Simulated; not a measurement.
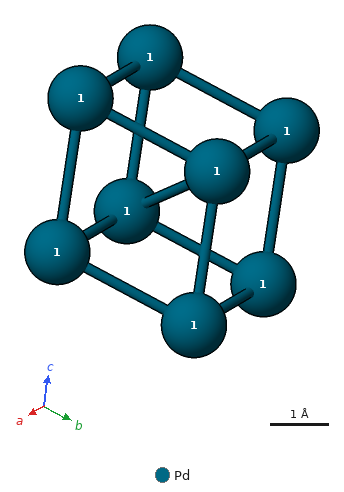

Figure 1. The structure as given in the input (ball-and-stick view of the cell of the calculation, seen slightly off an axis; atoms are numbered from 1 in the order of the input). Near neighbours in the crystal (not all of them lie inside the picture): Pd has 8 Pd at 2.72 Å.

**Run report: Pd, single-point calculation**

System: Pd (Im-3m, 1 atom in the cell).
Method: DFT, PBE, plane waves, PAW, spin-polarised.

The structure was made by swapping elements on the sites of another compound; it need not be a known phase. Figures and captions count atoms from 1; the log counts them from 0 in places.

The input
```yaml
crystal:
  lattice:
    - [-1.5683267093, 1.5683267093, 1.5683267093]
    - [1.5683267093, -1.5683267093, 1.5683267093]
    - [1.5683267093, 1.5683267093, -1.5683267093]
  atoms:
    - { symbol: Pd, position: [0.0, 0.0, 0.0], spin: -0.5 }
basis:
  ecutwfc: 420
kpoints:
  mp_grid: { grid: [18, 18, 18] }
hamiltonian:
  xc: pbe
scf:
  occupations: { method: gaussian, width: 0.1 }
  lower_state_search: light
output:
  forces: true
  eigenvalues: true
  stress: true
magnetization:
  spin_polarized: true
```

Machine: 1 thread of Intel Xeon (Granite Rapids), 12 GiB of memory available, shared host.

Run as:
```bash
dft run input.yaml --threads 1 --pin off --max-ram 2560MiB --backend cpu --events-out ev --progress --plain --runs-dir out
```

Output
```
Engine: dft, x86_64-unknown-linux-gnu
Pseudopotentials: kind: paw
Pseudopotential: Pd, paw, valence charge 18, recommended cutoff 420 eV (normal), Pd.paw
Functional definition: PBE
  parameter kappa = 0.804
  parameter beta = 0.06672455060314922
  exchange = pbe_x(kappa = kappa, mu = beta*pi^2/3)
  correlation = pbe_c(beta = beta)
Crystal: 1 atoms, lattice volume = 15.430 Å³
Basis set: ecut = 420 eV, 321 PW (Γ), exchange–correlation on 40×40×40 points (8 copies of the dense FFT grid, shifted against one another)
Bands: 14, of which v1, the nominal top of the filled ones, is band 9 counted from 1 (8 counted from 0)
Symmetry: 48 space group operations
Space group: Im-3m (ITA 229), of the structure as read, at distance tolerance 2.5e-5 Å
Magnetic group: BNS 229.140 (UNI 1642), of the structure as read, at distance tolerance 2.5e-5 Å
k-points: 195 of 5832
Non-local potential: Pd, projectors of the file, l = 0: 2, l = 1: 2, l = 2: 2, l = 3: 1
PAW form: soft (Blöchl's): semilocal exchange-correlation on the pseudo side does not see the compensation charge
PAW one-centre angular grid: Pd, 590 points (default); XC on 64 Gauss nodes
Initial density: superposition of atomic densities (chi_scale 0.1, normalization cell)
Starting moments: Σ|m| = 0.5 μB on 1 of 1 site
Initial wavefunctions: pseudopotential atomic-orbital guess
Functional: x = pbe(κ = 0.804, μ = 0.2195149727645171), c = pbe(β = 0.06672455060314922)
SCF iter   1: F=—  HF=-6973.694064 eV  |F-HF|=—  |Δ(HF+E_count)|=         —  Δρ=9.38e-2 (↑5.96e-2 ↓9.38e-2)  dr2=3.50e0  dr2_m=7.28e-2  M=-0.176 μB ∫|m|=0.184 μB  β_m=0.30  ethr=3.10e-3  ⟨swp⟩=5.0  Hψ=28701  notcnv=0
preconditioner: auto → none  [metal: Δε(μ)=0.023 eV  Ē_g=15.189 eV  σ=0.100 eV  W_gap=0.13  n_scr=0 (ndim 8)  ℏωp=29.9 eV  f_vac=0.000  D(μ)=1.16/eV (n_scr^D=12)]
SCF iter   2: F=—  HF=-6972.836280 eV  |F-HF|=—  |Δ(HF+E_count)|=   8.58e-1  Δρ=2.84e-2 (↑2.54e-2 ↓2.84e-2)  dr2=1.57e-1  dr2_m=3.79e-2  M=-0.164 μB ∫|m|=0.178 μB  β_m=0.30  ethr=3.10e-3  ⟨swp⟩=2.6  Hψ=12911  notcnv=0  defer=272
SCF iter   3: F=—  HF=-6972.811478 eV  |F-HF|=—  |Δ(HF+E_count)|=   2.48e-2  Δρ=2.01e-2 (↑2.01e-2 ↓1.59e-2)  dr2=3.46e-2  dr2_m=2.32e-2  M=-0.145 μB ∫|m|=0.160 μB  β_m=0.30  ethr=8.72e-4  ⟨swp⟩=2.0  Hψ=7507  notcnv=0  defer=275
SCF iter   4: F=—  HF=-6972.803557 eV  |F-HF|=—  |Δ(HF+E_count)|=   7.92e-3  Δρ=1.03e-2 (↑1.01e-2 ↓1.03e-2)  dr2=4.47e-5  dr2_m=1.47e-2  M=-0.128 μB ∫|m|=0.143 μB  β_m=0.30  ethr=1.92e-4  ⟨swp⟩=2.5  Hψ=8532  notcnv=0  defer=275
SCF iter   5: F=—  HF=-6972.805511 eV  |F-HF|=—  |Δ(HF+E_count)|=   1.95e-3  Δρ=8.34e-3 (↑8.34e-3 ↓8.28e-3)  dr2=1.72e-5  dr2_m=9.74e-3  M=-0.113 μB ∫|m|=0.127 μB  β_m=0.30  ethr=2.48e-7  ⟨swp⟩=1.6  Hψ=6814  notcnv=0  defer=275
SCF iter   6: F=—  HF=-6972.806819 eV  |F-HF|=—  |Δ(HF+E_count)|=   1.31e-3  Δρ=6.84e-3 (↑6.84e-3 ↓6.81e-3)  dr2=7.08e-7  dr2_m=6.59e-3  M=-0.099 μB ∫|m|=0.113 μB  β_m=0.30  ethr=9.53e-8  ⟨swp⟩=2.1  Hψ=7723  notcnv=0  defer=275
SCF iter   7: F=—  HF=-6972.807689 eV  |F-HF|=—  |Δ(HF+E_count)|=   8.69e-4  Δρ=5.69e-3 (↑5.66e-3 ↓5.69e-3)  dr2=3.21e-7  dr2_m=4.55e-3  M=-0.088 μB ∫|m|=0.101 μB  β_m=0.30  ethr=3.93e-9  ⟨swp⟩=2.0  Hψ=8723  notcnv=0  defer=275
Mixer restart at iter 7: flushing history
spin-set hold released at iteration 7 (site moments contracting): the magnetisation degrees of freedom join the quasi-Newton model from the next iteration; the mixer history was flushed
SCF iter   8: F=—  HF=-6972.808295 eV  |F-HF|=—  |Δ(HF+E_count)|=   6.07e-4  Δρ=4.77e-3 (↑4.75e-3 ↓4.77e-3)  dr2=3.30e-7  dr2_m=3.20e-3  M=-0.078 μB ∫|m|=0.090 μB  β_m=0.42  ethr=1.78e-9  ⟨swp⟩=2.7  Hψ=9437  notcnv=0  defer=275
SCF iter   9: F=—  HF=-6972.809658 eV  |F-HF|=—  |Δ(HF+E_count)|=   1.36e-3  Δρ=2.07e-3 (↑2.07e-3 ↓2.07e-3)  dr2=1.33e-8  dr2_m=6.06e-4  M=-0.042 μB ∫|m|=0.050 μB  β_m=0.82  ethr=1.78e-9  ⟨swp⟩=3.2  Hψ=11089  notcnv=0  defer=275
SCF iter  10: F=—  HF=-6972.810126 eV  |F-HF|=—  |Δ(HF+E_count)|=   4.68e-4  Δρ=2.82e-4 (↑2.82e-4 ↓2.82e-4)  dr2=8.79e-8  dr2_m=1.12e-5  M=-0.007 μB ∫|m|=0.008 μB  β_m=0.91  ethr=7.37e-11  ⟨swp⟩=4.0  Hψ=14271  notcnv=0  defer=275
SCF iter  11: F=—  HF=-6972.810141 eV  |F-HF|=—  |Δ(HF+E_count)|=   1.47e-5  Δρ=4.18e-5 (↑2.04e-5 ↓4.18e-5)  dr2=4.89e-7  dr2_m=2.66e-8  M=0.000 μB ∫|m|=0.000 μB  β_m=0.68  ethr=7.37e-11  ⟨swp⟩=3.0  Hψ=12152  notcnv=0  defer=275
SCF iter  12: F=—  HF=-6972.810141 eV  |F-HF|=—  |Δ(HF+E_count)|=   1.20e-7  Δρ=1.30e-5 (↑1.30e-5 ↓3.70e-6)  dr2=2.50e-8  dr2_m=6.58e-9  M=0.000 μB ∫|m|=0.000 μB  β_m=0.58  ethr=7.37e-11  ⟨swp⟩=5.2  Hψ=21656  notcnv=0
SCF iter  13: F=—  HF=-6972.810141 eV  |F-HF|=—  |Δ(HF+E_count)|=   1.46e-9  Δρ=1.63e-6 (↑1.63e-6 ↓1.02e-6)  dr2=4.84e-10  dr2_m=1.44e-10  M=0.000 μB ∫|m|=0.000 μB  β_m=0.79  ethr=7.37e-11  ⟨swp⟩=3.0  Hψ=13985  notcnv=0
SCF iter  14: F=-6972.810141 eV  HF=-6972.810141 eV  |F-HF|=1.09e-11  |Δ(HF+E_count)|=  4.55e-10  Δρ=1.70e-7 (↑1.38e-7 ↓1.70e-7)  dr2=8.03e-13  dr2_m=3.13e-12  M=-0.000 μB ∫|m|=0.000 μB  ethr=2.69e-12  ⟨swp⟩=2.1  Hψ=10600  notcnv=0
SCF 1 converged in 14 iterations: F = -6972.810141 eV  dr2 = 8.03e-13
  greatest PAW one-centre occupation: 0.999 electrons in one spin orbital (limit 2), on the Pd atom at site 0 (counted from 0), in its partial waves of l = 0
```

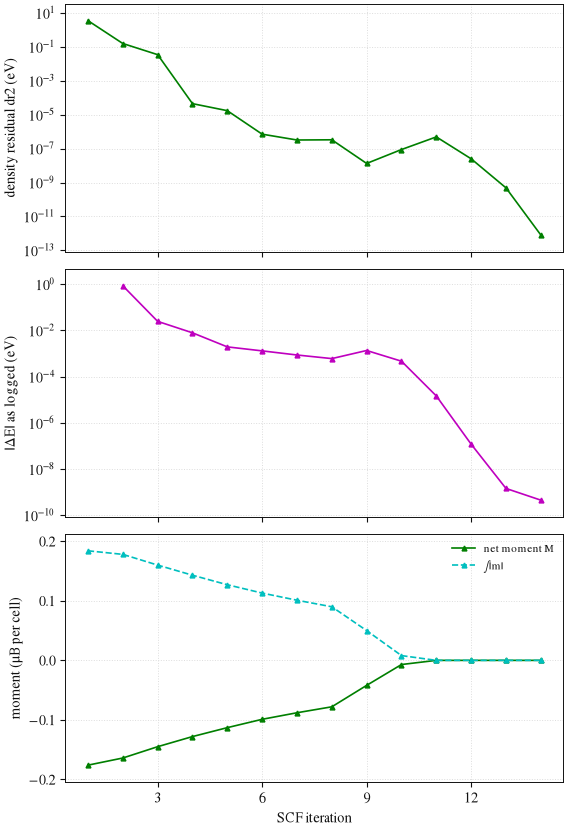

Figure 2. Convergence of the self-consistent field: density residual dr2, size of the energy change and magnetic moment against the SCF iteration. The residual falls unevenly and jumps up by a factor of two or more 2 times on the way down. The net moment goes from −0.2 to 0.0 μB per cell, and ∫|m| falls to zero.

```
WARN: the starting moments were not kept: the SCF closed with an absolute magnetisation of 4.1e-6 μB, where they sum to 0.5 μB in size (1 site). That is at most 0.1 of that sum. Measured as dr2_m measures the in/out step, that magnetisation stands 1.1e-11 eV from none, at or under the dr2_threshold of 1.0e-7 eV: it is no larger than a step whose dr2_m would equal this threshold. The system may hold no moment; this SCF shows only that its start led to no more than that. To try another start: raise the starting moments (crystal.atoms[].spin, magnetization.per_species, magnetization.initial_magnetization, or on a non-collinear deck that types none of these the spinor_matrix: blocks that start its atoms; where the total moment is fixed, keep their sum and leave initial_magnetization as it is; typed ones take the place of any that the run laid by itself, positive ones on a crystal's lanthanoids without a Hubbard term where scf.initial_density.shell_occupations: [] is typed) or, if the notice of its spin-set hold's release reads "site moments contracting" or "site moments show no strong build", lengthen the hold (scf.mixing.spin_hold: { on: { confirm: 4 } }). Each may lead to a state that holds a moment. A second SCF, from the converged charge density, with the starting moments and any scf.initial_density.shell_occupations laid on it anew, would have followed, and was not run: the deck does not ask for one (magnetization.retry_lost_moments is false, the default). To let it run, set magnetization.retry_lost_moments: true and run the deck again, where that key's refused combinations let it; where memory then withholds it, that run's warning says so.
SCF converged after 14 iterations
Magnetization: -0.0000 μB (9.0000 up, 9.0000 down)
Absolute magnetization: 0.0000 μB (∫|ρ↑−ρ↓|, with the PAW one-centre terms)
Spin contamination: 0.0000 ħ² per cell (⟨S²⟩ above its minimum at these occupations)
Per-site moments (μB) at R_I (Å): [(-3.4367521917012257e-6, 1.1205238866421483)]
Free energy (F): -6972.810141 eV
Harris-Foulkes:  -6972.810141 eV  (|F-HF|=1.09e-11)
Internal energy: -6972.803702 eV  (E = F + TS)
E sigma→0 (E₀):  -6972.806921 eV
Entropy (-TS):   -0.006439 eV (-6.439 meV/atom)
Fermi energy:    18.642485 eV
--- Per-component energies (eV) ---
  E_band       = -154.200106
  E_kinetic    = 513.332294
  E_local      = -1812.399034  (includes V_loc(G=0)·N_el)
  E_nonlocal   = 217.364546
  E_hartree    = 734.186665
  E_xc         = -168.428922
  E_vxc        = -211.284135  (∫ρ·V_xc dr)
  E_paw        = -3750.346019  (= ΣΔE_a)
  E_vpaw       = -329.587409  (= ΣTr[D̂ρ^β])
  E_aug_tail   = 0.000255  (compensation charges beyond the density's cutoff)
  E_ewald      = -2706.513487
  E_smearing   = -0.006439  (= −TS)
  E_closure    = -0.000000  (closes the sum)
  Σ components = -6972.810141   (vs F -6972.810141, Δ=0.00e0)
--- Forces (eV/Å), atoms counted from 1 ---
  atom   1  Pd    -0.00000000    -0.00000000    -0.00000000
  max |Σ_I F_I| component: 9.66e-32 eV/Å
--- Stress (GPa, compression-positive) ---
        0.086221      -0.000000      -0.000000
        0.000000       0.086221      -0.000000
       -0.000000       0.000000       0.086221
  P = ⅓ Tr σ = 0.0862 GPa (0.862 kbar)
--- Band table (eV; the first three rows and the last of 390) ---
  k-point 0 ↑: bands = ["-65.3113", "-30.8408", "-30.8408", "-30.8408", "11.8408", "15.8777", "15.8777", "15.8777", "17.7443", "17.7443", "37.7319", "37.7319", "37.7319", "45.9401"]
  k-point 1 ↑: bands = ["-65.3098", "-30.8518", "-30.8446", "-30.8408", "11.9556", "15.8400", "15.8796", "15.9572", "17.6996", "17.7470", "37.6591", "37.7501", "37.8648", "44.6764"]
  k-point 2 ↑: bands = ["-65.3056", "-30.8834", "-30.8556", "-30.8406", "12.2879", "15.7330", "15.8828", "16.1911", "17.5913", "17.7562", "37.3055", "37.7090", "38.2494", "43.3935"]
  k-point 194 ↓: bands = ["-65.2249", "-31.1062", "-31.1062", "-31.1062", "13.7513", "13.7513", "18.8433", "18.8433", "18.8433", "27.7205", "27.7205", "27.7205", "35.5183", "35.7778"]
```

Key numbers

- outcome: converged
- space group (tolerance 0.01 Å): Im-3m (229)
- electrons treated: 18
- free energy: −6972.8101 eV
- Fermi energy: 18.642 eV
- gap on the k-point mesh: none (metallic)
- net moment of the cell: 0.00 μB
- integrated absolute moment: 0.00 μB
- pressure: 0.09 GPa
- largest force (length of the vector): under 0.001 eV/Å
- wall time: 3.1 s
- peak memory: 0.38 GiB

Settings chosen away from the usual ones: magnetization set to {"spin_polarized": true}; scf.lower_state_search set to light. The program warns: some starting moments were not kept.
